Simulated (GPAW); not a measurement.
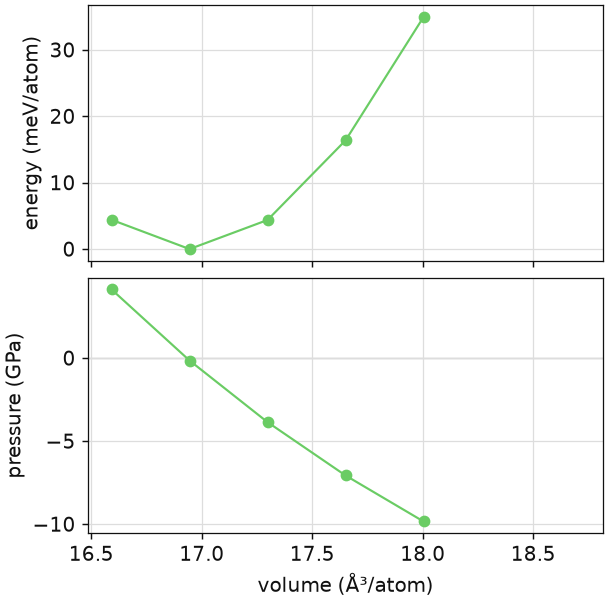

Plotted: energy and pressure against volume for Au, space group Cmcm (No. 63).

Cell as given: a = 2.920 Å, b = 2.920 Å, c = 4.893 Å, α = 90.00°, β = 90.00°, γ = 122.19°; 2 atoms.

Method: PAW DFT in plane waves, on a grid or in atomic orbitals, no spin polarisation; energies at scaled volumes of the given cell, shape and fractions fixed, counted from the fit's minimum, third-order Birch-Murnaghan fit (GPAW 26.7.0). Level: LDA.

```tsv
setting	value
k mesh	9×9×5
occupations	Fermi–Dirac
smearing width	0.05 eV
potentials	GPAW PAW data sets (gpaw data 1.2.1)
wave cutoff	600 eV
program settings	basis pw
```

The points at volume 18.36 Å³/atom and 18.71 Å³/atom are left out of the plot. What values does the calculation give there?

```json
{"volume (Å³/atom)": "18.36", "energy (meV/atom)": "59.21", "pressure (GPa)": "-12.23"}
{"volume (Å³/atom)": "18.71", "energy (meV/atom)": "88.38", "pressure (GPa)": "-14.29"}
```

Note: spin-orbit coupling left out, heavy elements; shape and atomic fractions are frozen while scaling, which makes layered, chain and framework solids too stiff.

Run time: the LDA equation of state behind this (2 atoms in its input) needed 5 min (wall time) on one thread of Arm Neoverse V2. The host was shared with other jobs, which can slow a run.
